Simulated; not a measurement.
# The antisite H_Be (site 1) in BeH2 (Ibam) at charge 0

Wanted: the geometry of H_Be (site 1) at charge 0 in BeH2 (Ibam), and the states that it brings. We take a cell of 72 host atoms with 1 Be taken out and 1 H put in.

Program: an electronic-structure code. Level of theory: plane-wave PAW DFT, PBEsol; relaxation and single points of a defect supercell. Results are calculated unless marked as measured.

## Step 1: Set-up

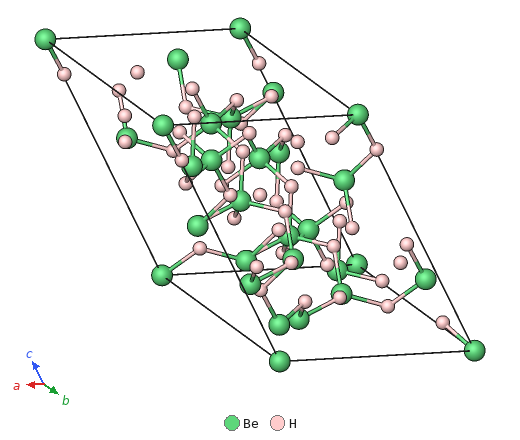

The cell as given, slightly off an axis (beryllium green, hydrogen pink). Bonds to atoms that aren't drawn are left out. Some periodic images of atoms are drawn too.

The cell holds 72 atoms: 23 Be and 49 H. Cell: a = 11.555 Å, b = 8.530 Å, c = 9.625 Å, α = 78.8°, β = 46.4°, γ = 54.8°. It derives from BeH2 (space group Ibam). Nearest the centre at fractional (0.225, 0.775, 0.607): H21 at 0.00 Å, H33 at 1.43 Å, H58 at 1.43 Å, H53 at 1.44 Å, H41 at 1.44 Å, Be2 at 2.44 Å, Be5 at 2.44 Å, Be14 at 2.46 Å.

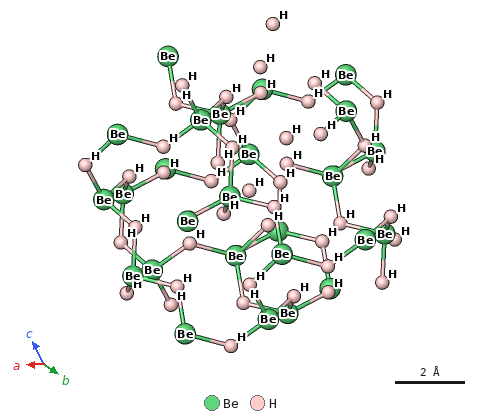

The atoms within 5 Å of the centre. Bonds to atoms that aren't drawn are left out.

The host's dielectric constants go in as inputs: (3.63, 3.74, 3.59) for the electrons alone, (4.37, 5.16, 5.26) with the ions, from a response run on this crystal (DFPT, PBEsol) at that run's own cell.

The cell's shortest repeat is 8.0 Å.

The run is spin-polarised, with the moment locked to 1 μB.

## Step 2: Relaxing the atoms, PBEsol

Each atom starts 0.05 Å or so off its site in a random direction: a symmetric start keeps its symmetry, and would miss off-centre moves and Jahn–Teller distortions. Forces are taken at one point at (¼, ¼, ¼). The electron count is odd, so at least one spin is unpaired; this run locks the moment at 1 μB.

q0_M1.relax/input.yaml reads:

```yaml
crystal:
  lattice:
    - [0.0, 8.75735955, 7.53777216]
    - [3.99332615, 0.0, 7.53777216]
    - [3.99332615, 8.75735955, 0.0]
  atoms:
    - { symbol: Be, position: [0.125, 0.625, 0.375] }
    - { symbol: Be, position: [0.375, 0.875, 0.625] }
    - { symbol: Be, position: [0.625, 0.125, 0.875] }
    - { symbol: Be, position: [0.875, 0.375, 0.125] }
    - { symbol: Be, position: [0.125, 0.625, 0.875] }
    - { symbol: Be, position: [0.375, 0.875, 0.125] }
    - { symbol: Be, position: [0.625, 0.125, 0.375] }
    - { symbol: Be, position: [0.875, 0.375, 0.625] }
    - { symbol: Be, position: [0.02468412, 0.47531588, 0.64340939] }
    - { symbol: Be, position: [0.27468412, 0.72531588, 0.89340939] }
    - { symbol: Be, position: [0.52468412, 0.97531588, 0.14340939] }
    - { symbol: Be, position: [0.77468412, 0.22531588, 0.39340939] }
    - { symbol: Be, position: [0.14340939, 0.35659061, 0.02468412] }
    - { symbol: Be, position: [0.39340939, 0.60659061, 0.27468412] }
    - { symbol: Be, position: [0.64340939, 0.85659061, 0.52468412] }
    - { symbol: Be, position: [0.89340939, 0.10659061, 0.77468412] }
    - { symbol: Be, position: [0.10659061, 0.89340939, 0.22531588] }
    - { symbol: Be, position: [0.35659061, 0.14340939, 0.47531588] }
    - { symbol: Be, position: [0.60659061, 0.39340939, 0.72531588] }
    - { symbol: Be, position: [0.85659061, 0.64340939, 0.97531588] }
    - { symbol: Be, position: [0.22531588, 0.77468412, 0.60659061] }
    - { symbol: Be, position: [0.47531588, 0.02468412, 0.85659061] }
    - { symbol: Be, position: [0.72531588, 0.27468412, 0.10659061] }
    - { symbol: Be, position: [0.97531588, 0.52468412, 0.35659061] }
    - { symbol: H, position: [0.16190418, 0.99209117, 0.24854513] }
    - { symbol: H, position: [0.41190418, 0.24209117, 0.49854513] }
    - { symbol: H, position: [0.66190418, 0.49209117, 0.74854513] }
    - { symbol: H, position: [0.91190418, 0.74209117, 0.99854513] }
    - { symbol: H, position: [0.00790883, 0.83809582, 0.40254049] }
    - { symbol: H, position: [0.25790883, 0.08809582, 0.65254049] }
    - { symbol: H, position: [0.50790883, 0.33809582, 0.90254049] }
    - { symbol: H, position: [0.75790883, 0.58809582, 0.15254049] }
    - { symbol: H, position: [0.24854513, 0.59745951, 0.66190418] }
    - { symbol: H, position: [0.49854513, 0.84745951, 0.91190418] }
    - { symbol: H, position: [0.74854513, 0.09745951, 0.16190418] }
    - { symbol: H, position: [0.99854513, 0.34745951, 0.41190418] }
    - { symbol: H, position: [0.09745951, 0.74854513, 0.99209117] }
    - { symbol: H, position: [0.34745951, 0.99854513, 0.24209117] }
    - { symbol: H, position: [0.59745951, 0.24854513, 0.49209117] }
    - { symbol: H, position: [0.84745951, 0.49854513, 0.74209117] }
    - { symbol: H, position: [0.21958051, 0.78041949, 0.46069034] }
    - { symbol: H, position: [0.46958051, 0.03041949, 0.71069034] }
    - { symbol: H, position: [0.71958051, 0.28041949, 0.96069034] }
    - { symbol: H, position: [0.96958051, 0.53041949, 0.21069034] }
    - { symbol: H, position: [0.21069034, 0.28930966, 0.46958051] }
    - { symbol: H, position: [0.46069034, 0.53930966, 0.71958051] }
    - { symbol: H, position: [0.71069034, 0.78930966, 0.96958051] }
    - { symbol: H, position: [0.96069034, 0.03930966, 0.21958051] }
    - { symbol: H, position: [0.03041949, 0.46958051, 0.78930966] }
    - { symbol: H, position: [0.28041949, 0.71958051, 0.03930966] }
    - { symbol: H, position: [0.53041949, 0.96958051, 0.28930966] }
    - { symbol: H, position: [0.78041949, 0.21958051, 0.53930966] }
    - { symbol: H, position: [0.03930966, 0.96069034, 0.78041949] }
    - { symbol: H, position: [0.28930966, 0.21069034, 0.03041949] }
    - { symbol: H, position: [0.53930966, 0.46069034, 0.28041949] }
    - { symbol: H, position: [0.78930966, 0.71069034, 0.53041949] }
    - { symbol: H, position: [0.15254049, 0.50145487, 0.25790883] }
    - { symbol: H, position: [0.40254049, 0.75145487, 0.50790883] }
    - { symbol: H, position: [0.65254049, 0.00145487, 0.75790883] }
    - { symbol: H, position: [0.90254049, 0.25145487, 0.00790883] }
    - { symbol: H, position: [0.00145487, 0.65254049, 0.58809582] }
    - { symbol: H, position: [0.25145487, 0.90254049, 0.83809582] }
    - { symbol: H, position: [0.50145487, 0.15254049, 0.08809582] }
    - { symbol: H, position: [0.75145487, 0.40254049, 0.33809582] }
    - { symbol: H, position: [0.24209117, 0.41190418, 0.84745951] }
    - { symbol: H, position: [0.49209117, 0.66190418, 0.09745951] }
    - { symbol: H, position: [0.74209117, 0.91190418, 0.34745951] }
    - { symbol: H, position: [0.99209117, 0.16190418, 0.59745951] }
    - { symbol: H, position: [0.08809582, 0.25790883, 0.00145487] }
    - { symbol: H, position: [0.33809582, 0.50790883, 0.25145487] }
    - { symbol: H, position: [0.58809582, 0.75790883, 0.50145487] }
    - { symbol: H, position: [0.83809582, 0.00790883, 0.75145487] }
  supercell: [1, 1, 1]
  defects: [{ substitution: { at: 20, symbol: H } }]
basis:
  ecutwfc: 420
  xc_grid: 2
hamiltonian:
  xc: pbesol
kpoints:
  mp_grid: { grid: [1, 1, 1], shift: [0.25, 0.25, 0.25] }
magnetization:
  spin_polarized: true
  initial_magnetization: 1
  spin_locking: { lock_magnetization: hard }
scf:
  occupations: { method: fixed }
  max_iter: 60
output:
  forces: true
  charged_corrections: { epsilon: [3.63, 3.74, 3.59], static_epsilon: [4.37, 5.16, 5.26] }
relax:
  f_tol: 0.02
  max_steps: 80
  random_displacement: { amplitude: 0.05, seed: 7417 }
checkpoint:
  write: "../q0_M1.relax.run"
  compress: false
  write_wavefunctions: true
  write_every: 100000
```

Started as:

```sh
$ dft run input.yaml --threads 4 --pin off --max-ram 7536MiB --backend cpu --events-out ev --progress --plain --runs-dir out
```

Numbers of over 12 decimals in the logs are rounded to 6 here.

Output:

```text
[... repeated set-up lines and file paths are left out, and long positions are rounded to six places ...]
Engine: dft, aarch64-unknown-linux-gnu
Pseudopotentials: kind: paw
Pseudopotential: Be, paw, valence charge 2, recommended cutoff 420 eV (normal), Be.paw
Pseudopotential: H, paw, valence charge 1, recommended cutoff 420 eV (normal), H.paw
Functional definition: PBEsol
  exchange = pbesol_x
  correlation = pbesol_c
Crystal: 72 atoms, lattice volume = 527.207 Å³
Basis set: ecut = 420 eV, 10305 PW (Γ), exchange–correlation on 160×120×144 points (8 copies of the dense FFT grid, shifted against one another)
Bands: 120, of which v1, the nominal top of the filled ones, is band 48 counted from 1 (47 counted from 0)
Symmetry: 1 space group operations
k-points: 1
Non-local potential: Be, projectors of the file, l = 0: 2, l = 1: 2, l = 2: 1
Non-local potential: H, projectors of the file, l = 0: 2, l = 1: 1
PAW form: soft (Blöchl's): semilocal exchange-correlation on the pseudo side does not see the compensation charge
PAW frozen core: Be, regenerated for the run's functional, and the local potential with it (the file was generated under x = pbe(κ = 0.804, μ = 0.219515), c = pbe(β = 0.066725))
PAW one-centre angular grid: Be, 110 points (default); XC on 64 Gauss nodes
PAW one-centre angular grid: H, 110 points (default); XC on 64 Gauss nodes
Starting moments: Σ|m| = 1 μB on 72 of 72 sites
Initial wavefunctions: pseudopotential atomic-orbital guess
Functional: x = pbesol(κ = 0.804, μ = 0.123457), c = pbesol(β = 0.046)
SCF iter   1: F=—  HF=-2852.822882 eV  |F-HF|=—  |Δ(HF+E_count)|=         —  Δρ=4.38e-2 (↑4.25e-2 ↓4.38e-2)  dr2=3.49e1  dr2_m=2.10e-1  M=1.000 μB ∫|m|=1.019 μB  β_m=0.30  ethr=3.10e-3  ⟨swp⟩=6.0  Hψ=944  notcnv=0  defer=138
preconditioner: auto → Resta (q_TF=auto, 2.050 Å⁻¹)  ε∞=2.6  [insulator: Δε(μ)=0.385 eV  Ē_g=12.509 eV  n_scr=78 (ndim 8)  ℏωp=15.8 eV  f_vac=0.000  ε∞_Penn≈2.6]
spin=Collinear: Resta preconditioning applied to the charge; magnetization (m = ρ↑ − ρ↓) channel mixes plain (no charge-response kernel on spin).
SCF iter   2: F=—  HF=-2846.688387 eV  |F-HF|=—  |Δ(HF+E_count)|=    6.13e0  Δρ=2.95e-2 (↑2.94e-2 ↓2.95e-2)  dr2=1.67e1  dr2_m=6.19e-2  M=1.000 μB ∫|m|=1.013 μB  β_m=0.58  ethr=3.10e-3  ⟨swp⟩=3.0  Hψ=352  notcnv=0  defer=140
SCF iter   3: F=—  HF=-2842.800477 eV  |F-HF|=—  |Δ(HF+E_count)|=    3.89e0  Δρ=1.93e-2 (↑7.10e-3 ↓1.93e-2)  dr2=7.01e0  dr2_m=2.54e-1  M=1.000 μB ∫|m|=1.048 μB  β_m=0.49  ethr=3.10e-3  ⟨swp⟩=3.0  Hψ=286  notcnv=0  defer=139
SCF iter   4: F=—  HF=-2841.453052 eV  |F-HF|=—  |Δ(HF+E_count)|=    1.35e0  Δρ=1.25e-2 (↑2.21e-3 ↓1.25e-2)  dr2=2.11e0  dr2_m=1.64e-1  M=1.000 μB ∫|m|=1.060 μB  β_m=0.71  ethr=3.10e-3  ⟨swp⟩=2.0  Hψ=260  notcnv=0  defer=139
SCF iter   5: F=—  HF=-2841.217550 eV  |F-HF|=—  |Δ(HF+E_count)|=   2.36e-1  Δρ=6.27e-3 (↑1.11e-3 ↓6.27e-3)  dr2=5.43e-1  dr2_m=3.89e-2  M=1.000 μB ∫|m|=1.055 μB  β_m=0.71  ethr=2.22e-3  ⟨swp⟩=2.0  Hψ=189  notcnv=0  defer=138
SCF iter   6: F=—  HF=-2841.222657 eV  |F-HF|=—  |Δ(HF+E_count)|=   5.11e-3  Δρ=4.35e-3 (↑7.30e-4 ↓4.35e-3)  dr2=2.47e-1  dr2_m=2.02e-2  M=1.000 μB ∫|m|=1.060 μB  β_m=0.51  ethr=5.72e-4  ⟨swp⟩=2.0  Hψ=189  notcnv=0  defer=137
SCF iter   7: F=—  HF=-2841.205257 eV  |F-HF|=—  |Δ(HF+E_count)|=   1.74e-2  Δρ=3.82e-3 (↑4.03e-4 ↓3.82e-3)  dr2=1.78e-1  dr2_m=1.69e-2  M=1.000 μB ∫|m|=1.061 μB  β_m=0.75  ethr=2.60e-4  ⟨swp⟩=1.0  Hψ=179  notcnv=0  defer=136
SCF iter   8: F=—  HF=-2841.193431 eV  |F-HF|=—  |Δ(HF+E_count)|=   1.18e-2  Δρ=2.86e-3 (↑1.28e-4 ↓2.86e-3)  dr2=9.71e-2  dr2_m=9.87e-3  M=1.000 μB ∫|m|=1.061 μB  β_m=0.51  ethr=1.87e-4  ⟨swp⟩=2.0  Hψ=112  notcnv=0  defer=134
SCF iter   9: F=—  HF=-2841.186520 eV  |F-HF|=—  |Δ(HF+E_count)|=   6.91e-3  Δρ=3.28e-3 (↑2.28e-4 ↓3.28e-3)  dr2=1.35e-1  dr2_m=1.25e-2  M=1.000 μB ∫|m|=1.061 μB  β_m=0.68  ethr=1.02e-4  ⟨swp⟩=1.5  Hψ=110  notcnv=0  defer=137
SCF iter  10: F=—  HF=-2841.194991 eV  |F-HF|=—  |Δ(HF+E_count)|=   8.47e-3  Δρ=5.00e-3 (↑9.26e-5 ↓5.00e-3)  dr2=3.03e-1  dr2_m=3.03e-2  M=1.000 μB ∫|m|=1.063 μB  β_m=0.51  ethr=1.02e-4  ⟨swp⟩=1.5  Hψ=111  notcnv=0  defer=135  recentre
SCF iter  11: F=—  HF=-2841.186967 eV  |F-HF|=—  |Δ(HF+E_count)|=   8.02e-3  Δρ=1.10e-3 (↑1.01e-4 ↓1.10e-3)  dr2=1.29e-2  dr2_m=1.68e-3  M=1.000 μB ∫|m|=1.063 μB  β_m=0.49  ethr=1.02e-4  ⟨swp⟩=1.0  Hψ=179  notcnv=0  defer=136
SCF iter  12: F=—  HF=-2841.186711 eV  |F-HF|=—  |Δ(HF+E_count)|=   2.56e-4  Δρ=1.64e-3 (↑5.81e-5 ↓1.64e-3)  dr2=3.10e-2  dr2_m=3.40e-3  M=1.000 μB ∫|m|=1.066 μB  β_m=0.45  ethr=1.36e-5  ⟨swp⟩=2.0  Hψ=110  notcnv=0  defer=136  recentre
SCF iter  13: F=—  HF=-2841.186952 eV  |F-HF|=—  |Δ(HF+E_count)|=   2.41e-4  Δρ=2.24e-3 (↑4.69e-5 ↓2.24e-3)  dr2=5.90e-2  dr2_m=6.17e-3  M=1.000 μB ∫|m|=1.068 μB  β_m=0.61  ethr=1.36e-5  ⟨swp⟩=1.0  Hψ=107  notcnv=0  defer=136
SCF iter  14: F=—  HF=-2841.186238 eV  |F-HF|=—  |Δ(HF+E_count)|=   7.14e-4  Δρ=3.36e-3 (↑2.02e-5 ↓3.36e-3)  dr2=1.34e-1  dr2_m=1.36e-2  M=1.000 μB ∫|m|=1.062 μB  β_m=0.57  ethr=1.36e-5  ⟨swp⟩=2.0  Hψ=113  notcnv=0  defer=136  recentre
[...]
relax step   7: F+E_penalty+E_count = -2843.93741037 eV  Δ(F+E_penalty+E_count) = -2.514e-1 eV  max|allowed force component| = 6.662e-1 eV/Å  Δτ_max = 0.1950 Å  (5 SCF iters, dr2 threshold 1.00e-4 eV, accepted)
relax step   8: F+E_penalty+E_count = -2844.02193294 eV  Δ(F+E_penalty+E_count) = -8.452e-2 eV  max|allowed force component| = 9.038e-1 eV/Å  Δτ_max = 0.1983 Å  (6 SCF iters, dr2 threshold 1.00e-4 eV, accepted)
relax step   9: F+E_penalty+E_count = -2844.11490417 eV  Δ(F+E_penalty+E_count) = -9.297e-2 eV  max|allowed force component| = 3.904e-1 eV/Å  Δτ_max = 0.2000 Å  (6 SCF iters, dr2 threshold 1.00e-4 eV, accepted)
relax step  10: F+E_penalty+E_count = -2844.13297610 eV  Δ(F+E_penalty+E_count) = -1.807e-2 eV  max|allowed force component| = 1.715e-1 eV/Å  Δτ_max = 0.1484 Å  (6 SCF iters, dr2 threshold 2.84e-5 eV, accepted)
relax step  11: F+E_penalty+E_count = -2844.06928241 eV  Δ(F+E_penalty+E_count) = +6.369e-2 eV  max|allowed force component| = 3.237e-1 eV/Å  Δτ_max = 0.2000 Å  (6 SCF iters, dr2 threshold 5.49e-6 eV, rejected (line search))
relax step  12: F+E_penalty+E_count = -2844.14311063 eV  Δ(F+E_penalty+E_count) = -1.013e-2 eV  max|allowed force component| = 6.026e-2 eV/Å  Δτ_max = 0.0974 Å  (7 SCF iters, accepted)
relax step  13: F+E_penalty+E_count = -2844.11268604 eV  Δ(F+E_penalty+E_count) = +3.042e-2 eV  max|allowed force component| = 5.709e-1 eV/Å  Δτ_max = 0.1000 Å  (6 SCF iters, dr2 threshold 4.48e-7 eV, rejected (line search))
relax step  14: F+E_penalty+E_count = -2844.14698385 eV  Δ(F+E_penalty+E_count) = -3.873e-3 eV  max|allowed force component| = 4.215e-2 eV/Å  Δτ_max = 0.0470 Å  (7 SCF iters, accepted)
relax step  15: F+E_penalty+E_count = -2844.14729683 eV  Δ(F+E_penalty+E_count) = -3.130e-4 eV  max|allowed force component| = 2.950e-2 eV/Å  Δτ_max = 0.0124 Å  (5 SCF iters, accepted)
relax step  16: F+E_penalty+E_count = -2844.14729161 eV  Δ(F+E_penalty+E_count) = +5.219e-6 eV  max|allowed force component| = 2.812e-2 eV/Å  Δτ_max = 0.0138 Å  (5 SCF iters, dr2 threshold 4.26e-7 eV, rejected (line search))
[...]
relax step  17: F+E_penalty+E_count = -2844.14764496 eV  Δ(F+E_penalty+E_count) = -3.481e-4 eV  max|allowed force component| = 1.223e-2 eV/Å  Δτ_max = 0.0066 Å  (5 SCF iters, accepted)
NSCF: frozen V_eff on 1 k-points
the band table was solved once a step of the walk had ended and its energy, with any forces and stress, was formed, with the checks that follow a solve (1569 applications of the Hamiltonian). They found nothing against the state; [...]
SCF converged after 5 iterations
Magnetization: 1.0000 μB (48.0000 up, 47.0000 down)
Absolute magnetization: 1.0712 μB (∫|ρ↑−ρ↓|, with the PAW one-centre terms)
Spin contamination: 0.0030 ħ² per cell (⟨S²⟩ above its minimum at these occupations)
Per-site moments (μB) at R_I (Å): [(-0.000575847, 0.589751), (0.032778, 0.590027), (0.00047236, 0.587907), [... 69 left out ...]
Free energy (F): -2844.147645 eV
Harris-Foulkes:  -2844.147645 eV  (|F-HF|=3.82e-9)
Internal energy: -2844.147645 eV  (E = F + TS)
E sigma→0 (E₀):  -2844.147645 eV
Fermi energy:    1.439478 (↑ 1.439478, ↓ -0.593987) eV
--- Per-component energies (eV) ---
  E_band       = -343.752839
  E_kinetic    = 1124.246836
  E_local      = -1032.422985  (includes V_loc(G=0)·N_el)
  E_nonlocal   = 181.485658
  E_hartree    = 235.065178
  E_xc         = -870.132210
  E_vxc        = -1023.949351  (∫ρ·V_xc dr)
  E_paw        = -1341.313187  (= ΣΔE_a)
  E_vpaw       = -63.180774  (= ΣTr[D̂ρ^β])
  E_aug_tail   = -0.062603  (compensation charges beyond the density's cutoff)
  E_ewald      = -1141.233553
  E_core_change = 0.219221  (= ΣΔE_core)
  E_smearing   = -0.000000  (= −TS)
  E_closure    = -0.000000  (closes the sum)
  Σ components = -2844.147645   (vs F -2844.147645, Δ=0.00e0)
--- Forces (eV/Å), atoms counted from 1 ---
  atom   1  Be    -0.00008161    -0.00140184    -0.00261294
  atom   2  Be     0.00216499    -0.00075468     0.00320785
  [... 2 atoms left out ...]
  atom   5  Be    -0.00343746     0.00092642    -0.00120362
  [... 8 atoms left out ...]
  atom  14  Be     0.00010283    -0.00036894     0.00038776
  [... 1 atom left out ...]
  atom  16  Be     0.00037399    -0.00244784     0.00003817
  [... 4 atoms left out ...]
  atom  21  H      0.01223047    -0.00799443     0.00788772
  [... 11 atoms left out ...]
  atom  33  H     -0.00995785     0.00345186    -0.00394903
  [... 7 atoms left out ...]
  atom  41  H      0.00244538    -0.00129436    -0.00241466
  [... 11 atoms left out ...]
  atom  53  H     -0.00280183     0.00166991    -0.00219917
  [... 1 atom left out ...]
  atom  55  H     -0.00274290     0.00089647    -0.00205444
  [... 2 atoms left out ...]
  atom  58  H     -0.00163980     0.00018277     0.00023997
  [... 14 atoms left out ...]
  max |Σ_I F_I| component: 9.36e-6 eV/Å
--- Band table (eV) ---
  k-point 0 ↑: bands = ["-8.3425", "-7.5313", "-6.9062", "-6.8009", [... 112 left out ...] "12.3637", "12.4015", "12.5425", "12.6274"]
  k-point 0 ↓: bands = ["-8.2831", "-7.5046", "-6.8800", "-6.7553", [... 112 left out ...] "12.4154", "12.4454", "12.5913", "12.6921"]
--- Relaxed structure (17 steps of the walk, 14 accepted, 0 SCFs on fresh bases) ---
  F+E_penalty+E_count = -2844.14764496 eV   max|allowed force component| = 1.223e-2 eV/Å
  atoms:
    - { symbol: Be, position: [0.120765, 0.632706, 0.379052] }
    - { symbol: Be, position: [0.371448, 0.881910, 0.620487] }
    [... 2 atoms left out ...]
    - { symbol: Be, position: [0.107356, 0.629264, 0.903693] }
    [... 8 atoms left out ...]
    - { symbol: Be, position: [0.418075, 0.596737, 0.256909] }
    [... 1 atom left out ...]
    - { symbol: Be, position: [0.886780, 0.107059, 0.780789] }
    [... 4 atoms left out ...]
    - { symbol: H, position: [0.145741, 0.736904, 0.727122] }
    [... 11 atoms left out ...]
    - { symbol: H, position: [0.234467, 0.608374, 0.676911] }
    [... 7 atoms left out ...]
    - { symbol: H, position: [0.345442, 0.747481, 0.433386] }
    [... 11 atoms left out ...]
    - { symbol: H, position: [0.025766, 0.954000, 0.787844] }
    [... 1 atom left out ...]
    - { symbol: H, position: [0.555491, 0.443263, 0.268861] }
    [... 2 atoms left out ...]
    - { symbol: H, position: [0.374030, 0.776133, 0.491622] }
    [... 14 atoms left out ...]
```

It took 94 s on 4 threads of Arm Neoverse V1, shared host; peak memory 1 GiB.

(Part 1 of 2 ends here.)

[Logs are printed without paths, hosts, clocks, repeated set-up lines and the standing remarks that a program may print on its own settings, such as how far it seeks lower states.]

[Hosts, paths, dates, database ids (printed as entryN), source tags and the programs' standing remarks are cut or masked in the printed files.]

[A defect's name tells the site on which it was built; relaxed atoms can leave that site.]

[For some hosts the program warned that the k-mesh of the response run may be too coarse for force constants and the static dielectric constant; such warnings are not shown here.]
